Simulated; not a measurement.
# Relaxation around Mn on the Ga site in GaP

Mn on the Ga site in GaP, a crystal with space group F4̄3m: neutral, in a supercell of 64 atoms whose total spin moment was set to 4 μB. The atoms were relaxed with LDA.

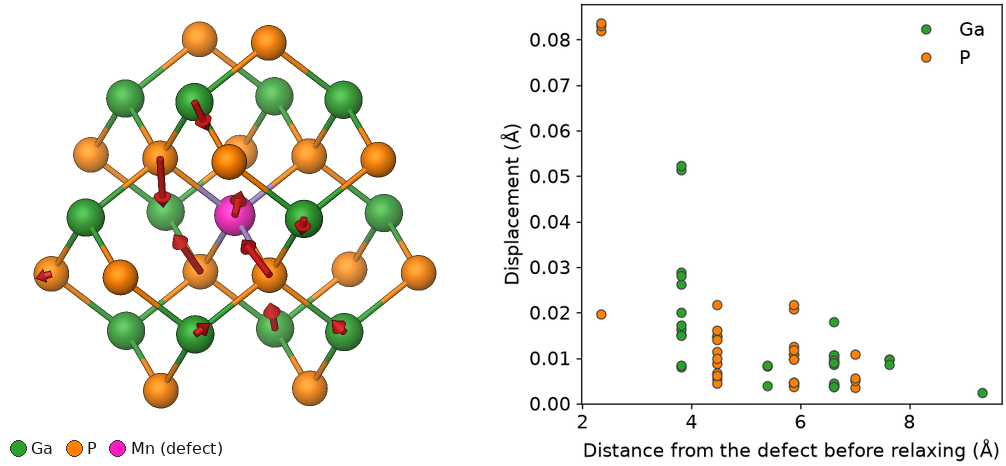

Left: the surroundings of the defect before relaxing, with arrows 18 times as long as the displacements. Right: how far each other atom moves.

The nearest neighbours of the Mn atom are four P. Their distance from it shrinks from 2.33 to 2.28 Å on average. The largest displacement of another atom is 0.08 Å; beyond 5.4 Å, half the shortest distance between a defect and its periodic image, no atom moves by more than 0.03 Å.

Run time: 16 min on 2 threads of Arm Neoverse V1, shared host (relaxation of atoms, LDA, spin-polarised, MnGa31P32, 64 atoms, k-mesh 1×1×1, cutoff 420 eV).
